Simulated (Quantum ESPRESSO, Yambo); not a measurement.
# A GW chain in Yambo: Cu2O (Cuprite), part 3 of 3

Aim: the G0W0 gap of Cu2O (Cuprite) on LDA, step by step.

Quantum ESPRESSO 7.5 and Yambo 5.3.0; LDA and many-body steps on it, plane waves. Known limits of the many-body steps: not at the basis limit; d shell near the gap, gap tends to lie low; coarse k mesh.

So far. Step 3 (Bands along the symmetry lines): The gap is 0.508 eV, as in the run before at this level. Step 4 (Empty states on the mesh, 4×4×4 mesh, 158 bands): On this mesh the gap is 0.508 eV.

The database entry behind the starting cell differs from later determinations by our own check (0.1 to 0.3 % short, probably kX units), so it need not match the best structure at ambient conditions.

In doubt: a PseudoDojo file used here is known to give poor structures and forces, which bears on pressures, cells, forces and phonons.

## 6. Screening and self-energy, 4×4×4 mesh, 158 bands, screening to 122.5 eV

G0W0 replaces the xc potential by the self-energy, built once from these orbitals. Only a window of levels is corrected, while the sums run over the empty bands that the input names.

This step: G0W0 on LDA, plane waves, norm-conserving pseudopotentials.

File gw1.in:

```
HF_and_locXC
gw0
dyson
ppa
em1d
rim_cut
RandQpts= 1000000
RandGvec= 1 RL
EXXRLvcs= 76 Ry
VXCRLvcs= 304 Ry
Chimod= "HARTREE"
% BndsRnXp
 1 | 158 |
%
NGsBlkXp= 9 Ry
% LongDrXp
 1 | 1 | 1 |
%
% GbndRnge
 1 | 158 |
%
DysSolver= "n"
ExtendOut
PPAPntXp= 27.21138 eV
% QPkrange
 1 | 10 | 30 | 48 |
%
```

Started as:

```console
$ OMP_NUM_THREADS=1 mpirun -n 4 yambo -F gw1.in -J gw1 -C gw1 > gw1.log
```

Output:

```text
 Yambo, version 5.3.0

 [02] CORE Variables Setup
 =========================

  [... cell, symmetries and grids as in the set-up ...]

  [02.05] Energies & Occupations
  ==============================

  [X] === General ===
  [X] Electronic Temperature                        :  0.000000  0.000000 [eV K]
  [X] Bosonic    Temperature                        :  0.000000  0.000000 [eV K]
  [X] Finite Temperature mode                       : no
  [X] El. density                                   :  0.11383E+25 [cm-3]
  [X] Fermi Level                                   :  10.91997 [eV]

  [X] === Gaps and Widths ===
  [X] Conduction Band Min                           :  0.507930 [eV]
  [X] Valence Band Max                              :  0.000000 [eV]
  [X] Filled Bands                                  :   44
  [X] Empty Bands                                   :   45  158
  [X] Direct Gap                                    :  0.507930 [eV]
  [X] Direct Gap localized at k                     :  1
  [X] Indirect Gap                                  :  0.507930 [eV]
  [X] Indirect Gap between kpts                     :  1  1
  [X] Last valence band width                       :  0.668997 [eV]
  [X] 1st conduction band width                     :  1.887454 [eV]

 [03] Transferred momenta grid and indexing
 ==========================================

 IBZ Q-points                                      :  10
 BZ  Q-points                                      :   64

 K/Q-points units:
 rlu = crystal or reduced units; cc = cartesian coordinates; iku = interal k-units

 Q [ 1]         [rlu]:  0.000000  0.000000  0.000000
 Q [ 2]         [rlu]:  0.000000  0.000000  0.250000
 Q [ 3]         [rlu]:  0.000000  0.000000 -0.500000
 Q [ 4]         [rlu]:  0.000000  0.250000  0.250000
 Q [ 5]         [rlu]:  0.000000  0.250000 -0.500000
 Q [ 6]         [rlu]:  0.000000 -0.500000 -0.500000
 Q [ 7]         [rlu]:  0.250000  0.250000  0.250000
 Q [ 8]         [rlu]:  0.250000  0.250000 -0.500000
 Q [ 9]         [rlu]:  0.250000 -0.500000 -0.500000
 Q [10]         [rlu]: -0.500000 -0.500000 -0.500000

 [04] Coloumb potential Random Integration (RIM)
 ===============================================

  [04.01] RIM initialization
  ==========================

  * Diagonal components only detected *

  8 x (sBL volume)        :  0.059433 [a.u.]
  sBZ random points       :  1000000
  Points outside the sBZ  :   7992674
  RL volume               :  0.475460 [a.u.]
  Integrated volume       :  0.475896 [a.u.]

  [04.02] RIM integrals
  =====================

  Gamma point sphere radius             :  0.070788 [a.u.]
  Points outside the sphere             :   799758
  [Int_sBZ(q=0) 1/q^2]*(Vol_sBZ)^(-1/3) =:  7.677921
                                 should be <:  7.795600

  Summary of Coulomb integrals for non-metallic bands |Q|[au] RIM/Bare

  Q [1] 0.100000E-4 0.984904 * Q [2] 0.195124 1.050352
  Q [4] 0.275947 1.049366 * Q [7] 0.337965 1.034451
  Q [3] 0.390249 1.019613 * Q [5] 0.436311 1.017741
  Q [8] 0.477955 1.015471 * Q [6] 0.551895 1.012059
  Q [9] 0.585373 1.010860 * Q [10] 0.675930 1.008585

 [05] Dipoles
 ============

  [05.01] Setup: observables and procedures
  =========================================

  [WARNING] [x,Vnl] slows the Dipoles computation. To neglect it rename the ns.kb_pp file

 [06] Dynamic Dielectric Matrix (PPA)
 ====================================

 [WR./gw1//ndb.pp]---------------------------------------------------------------
  Brillouin Zone Q/K grids (IBZ/BZ)                :   10   64   10   64
  RL vectors                                       :   7153 [WF]
  Coulomb cutoff potential                         : none
  Electronic Temperature                           :  0.000000 [K]
  Bosonic    Temperature                           :  0.000000 [K]
  PPA    diel. fun.  energies                      : Slater exchange(X)+Perdew & Wang(C)
  wavefunctions                                    : Slater exchange(X)+Perdew & Wang(C)
  Global Gauge                                     : length
  X matrix size                                    :  257
  X band range                                     :    1  158
  X e/h energy range                               : -1.000000 -1.000000 [eV]
  X Time ordering                                  : R
  X Hxc Kernel                                     : HARTREE
  X Drude frequency                                :  0.000000  0.000000
  X poles                                          :  100.0000 [o/o]
  RL vectors in the sum                            :   7153
  [r,Vnl] included                                 : yes
  Field direction                                  :  0.577350E-5  0.577350E-5  0.577350E-5
  BZ energy Double Grid                            : no
  BZ energy DbGd points                            : 0
  BZ Q point size factor                           : -1.000000
  X Optical Averaged directions                    : none

 [07] Local Exchange-Correlation + Non-Local Fock
 ================================================

 [VXC] Plane waves :   46753
 [EXS] Plane waves :   5887

 QP @ state[ 1 ] K range:   1  10
 QP @ state[ 1 ] b range:   30   48

 [xc] Functional : Slater exchange(X)+Perdew & Wang(C)
 [xc] LIBXC used to calculate xc functional
  PP Number of Atomic Species                      :  2
  NLCC RL compoments                               :   46753
  PP Number of Atomic Species                      :  2
  NLCC RL compoments                               :   46753

 [xc] E_xc :  -76.19107 [Ha]
      E_xc :  -152.3821 [Ry]

  Local XC kind (lXC) : Slater exchange(X)+Perdew & Wang(C)
  Non-Local XC kind (nlXC) : Hartree-Fock

  Corrections @ K [1] :  [eV]
 <30|nlXC|30> = -36.28906 -0.59890E-17 <30|lXC|30> = -28.18331  0.000000
 <31|nlXC|31> = -40.08556 -0.28967E-17 <31|lXC|31> = -31.02833 -0.18882E-14
 <32|nlXC|32> = -40.08557 -0.15420E-16 <32|lXC|32> = -31.02834  0.18882E-15
 <33|nlXC|33> = -39.92172  0.52256E-17 <33|lXC|33> = -31.20511  0.47204E-16
 <34|nlXC|34> = -39.92177 -0.71599E-17 <34|lXC|34> = -31.20512  0.11329E-14
 <35|nlXC|35> = -39.92177 -0.17745E-17 <35|lXC|35> = -31.20511  0.70806E-16
 <36|nlXC|36> = -40.98179 -0.50839E-17 <36|lXC|36> = -31.75827 -0.11801E-15
 <37|nlXC|37> = -40.98174 -0.32736E-17 <37|lXC|37> = -31.75827  0.47204E-16
 <38|nlXC|38> = -40.98178  0.14654E-17 <38|lXC|38> = -31.75827  0.000000
 <39|nlXC|39> = -40.55243  0.12676E-17 <39|lXC|39> = -31.87950  0.18882E-15
[...]
Corrections @ K [2] :  [eV]
[...]
Corrections @ K [3] :  [eV]
[...]
Corrections @ K [4] :  [eV]
[...]
Corrections @ K [5] :  [eV]
[...]
[... 4 further k-points ...]
  Corrections @ K [10] :  [eV]
[...]
<44|nlXC|44> = -35.69510  0.11763E-19 <44|lXC|44> = -29.00879  0.000000
 <45|nlXC|45> = -8.662325  0.74312E-18 <45|lXC|45> = -12.85189  0.23602E-16
 <46|nlXC|46> = -8.662437  0.18965E-17 <46|lXC|46> = -12.85189  0.70806E-16
 <47|nlXC|47> = -8.662181  0.19707E-18 <47|lXC|47> = -12.85189  0.23602E-16
 <48|nlXC|48> = -15.43164 -0.69071E-18 <48|lXC|48> = -20.84903 -0.94408E-16

  [07.01] Hartree-Fock occupations report
  =======================================

  [Hartree-Fock] === General ===
  [Hartree-Fock] Electronic Temperature             :  0.000000  0.000000 [eV K]
  [Hartree-Fock] Bosonic    Temperature             :  0.000000  0.000000 [eV K]
  [Hartree-Fock] Finite Temperature mode            : no
  [Hartree-Fock] El. density                        :  0.11383E+25 [cm-3]
  [Hartree-Fock] Fermi Level                        :  10.91997 [eV]

  [Hartree-Fock] === Gaps and Widths ===
  [Hartree-Fock] Conduction Band Min                :  2.893939 [eV]
  [Hartree-Fock] Valence Band Max                   : -5.896919 [eV]
  [Hartree-Fock] Filled Bands                       :   44
  [Hartree-Fock] Empty Bands                        :   45  158
  [Hartree-Fock] Direct Gap                         :  8.790858 [eV]
  [Hartree-Fock] Direct Gap localized at k          :  1
  [Hartree-Fock] Indirect Gap                       :  8.790858 [eV]
  [Hartree-Fock] Indirect Gap between kpts          :  1  1
  [Hartree-Fock] Last valence band width            :  1.330227 [eV]
  [Hartree-Fock] 1st conduction band width          :  3.691011 [eV]

 [08] Dyson equation: Newton solver
 ==================================

  [08.01] G0W0 (W PPA)
  ====================

  [  GW  ] Bands range     :    1  158
  [GW/PPA] G damping       :  0.100000 [eV]

  QP @ state[ 1 ] K range:   1  10
  QP @ state[ 1 ] b range:   30   48

   Sc/G bands                                       :    1  158
   Sc/G damping                                     :  0.100000 ev
   Sc bands terminator                              : no
   Sx RL components                                 :   5887

   QP @ state[ 1 ] K range                          :   1  10
   QP @ state[ 1 ] b range                          :   30   48
   GF energies kind                                 : Slater exchange(X)+Perdew & Wang(C)
   GF WF`s kind                                     : Slater exchange(X)+Perdew & Wang(C)
   Xs energies kind                                 : Slater exchange(X)+Perdew & Wang(C)
   Xs WF`s kind                                     : Slater exchange(X)+Perdew & Wang(C)

 [11] Game Over & Game summary
```

This step gave:

| Quantity | Value |
| --- | --- |
| G0W0 gap on the mesh | 1.350 eV |
| starting gap on the mesh | 0.5079 eV |
| k of the valence top | 0, 0, 0 |
| k of the conduction bottom | 0, 0, 0 |
| least direct G0W0 gap on the computed points | 1.350 eV |
| Z at the valence top | 0.7343 |
| Z at the conduction bottom | 0.7429 |

The gap on the mesh goes from 0.51 eV to 1.35 eV, a correction of +0.84 eV.

Limits: finite bands, cutoff and mesh; d shell near the gap, gap tends to lie low; coarse k mesh. v1 is the top filled band, c1 the lowest empty one. Levels before and after the correction, in eV, zero at the valence-band top of each column:

```
           conduction bottom  valence top
Kohn-Sham               0.51         0.00
     G0W0               1.35         0.00
```

```
             level  energy (eV)
Kohn-Sham     Γ v4       -1.455
Kohn-Sham  Γ v3-v1        0.000
Kohn-Sham     Γ c1        0.508
Kohn-Sham  Γ c2-c3        1.194
Kohn-Sham     Γ c4        7.818
     G0W0     Γ v4       -1.707
     G0W0  Γ v3-v1        0.000
     G0W0     Γ c1        1.350
     G0W0  Γ c2-c3        1.520
     G0W0     Γ c4        8.852
```

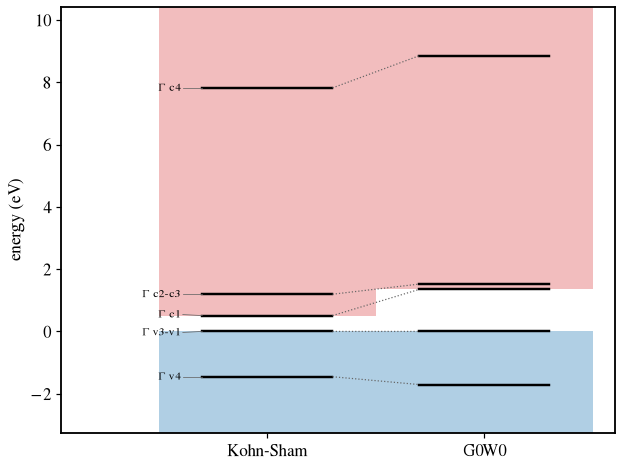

Levels before and after the correction. Shaded: valence and conduction bands.

## 7. Where the time went

Times are wall times on the hardware named with each run, good to a factor of about two.

```
                          step    time  memory (GiB)
                  ground state    28 s          0.45
bands along the symmetry lines    14 s          0.31
      empty states on the mesh    23 s          0.54
```

## 8. What came out

```
LDA gap              : 0.51 eV, direct
G0W0 gap on the mesh : 1.35 eV
GW settings          : 4×4×4 mesh, 158 bands, screening to 122.5 eV, Godby-Needs plasmon pole
known limits         : not at the basis limit; d shell near the gap, gap tends to lie low; coarse k mesh
```

**Reading.** G0W0 moves the gap on the mesh from 0.51 eV to 1.35 eV (+0.84 eV), with Z of 0.73 and 0.74 at the edges. The dearest step here is «screening and self-energy». Bands and cutoff are finite, so the gap is not at the basis limit. The miss can reach some tenths of an eV and take either sign; the mesh is an error of its own. The 4×4×4 mesh is coarse for this cell, which bears on the long-range parts of exchange and screening. A d shell, filled or nearly so, lies near the gap. One-shot GW converges very slowly in bands there, not always from below, and on a semilocal start the gap tends to come out low; starts rich in exact exchange can overshoot instead.

[Paths, hosts, dates, memory and timing lines, banners, echoed tables and standing remarks are left out of the program output.]

[Logs are printed without paths, hosts, clocks, repeated set-up lines and the standing remarks that a program may print on its own settings, such as how far it seeks lower states.]

[Runs of the session that timed out or met a known fault of the program may be left out.]

[Hosts, paths, dates, database ids (printed as entryN), source tags and the programs' standing remarks are cut or masked in the printed files.]
